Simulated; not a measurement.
# Magnetic orders of NiS

NiS (space group P6₃/mmc, No. 194), with a = 3.425 Å and c = 5.340 Å. Several collinear patterns were run to self-consistency, and a Heisenberg model was made from the exchange couplings of one of them. Level: PBEsol+U, with U = 6 eV on Ni d.

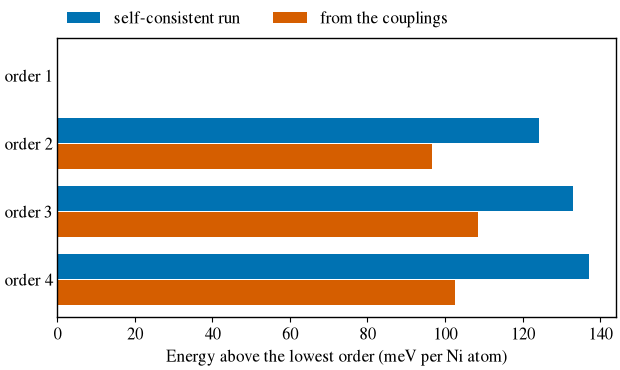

The table tells how many Ni neighbours at a given distance are antiparallel, for the strongest couplings that tell these orders apart (J in meV). Turning one neighbour from parallel to antiparallel adds 2J to the energy per atom. Other couplings, not listed, change the energies by up to 5.90 meV.

```
  order  of 2 at 2.67 Å (J = −9.18)  of 6 at 3.42 Å (J = 2.04)  of 12 at 4.34 Å (J = −5.66)  self-consistent (meV)  from couplings (meV)
order 1                           2                          0                           12                   0.00                  0.00
order 2                           0                          4                            8                  124.2                  96.6
order 3                           1                          4                            6                  133.0                 108.5
order 4                           2                          4                            4                  137.2                 102.5
```

Of the four collinear orders, order 1 is lowest, 124.2 meV under order 2. Order 4 costs the most, 137.2 meV. Other patterns weren't tried. The couplings, taken from small rotations in the lowest state, give these energies only roughly: they are off by up to 34.7 meV, and they swap order 3 and order 4. Whether the real crystal orders in this way isn't compared here.

Unless a measurement is named, the values are calculated.

What the underlying runs cost (PBEsol+U, spin-polarised, NiS, cutoff 420 eV), all on 4 threads of Arm Neoverse V1, shared host:

| run | atoms | k-mesh | runs | wall time |
| --- | --- | --- | --- | --- |
| SCF | 4 | 10×10×6 | 1 | 39 s |
| SCF | 8 | 10×5×6 | 2 | 19 to 36 s each |
| SCF | 8 | 10×5×10 | 1 | 29 s |
| SCF, exchange couplings and bands, from a saved state | 4 | 10×10×6 | 1 | 14 min |

Each time is that of one step. Some steps read the files of earlier runs, which need not all be listed here.
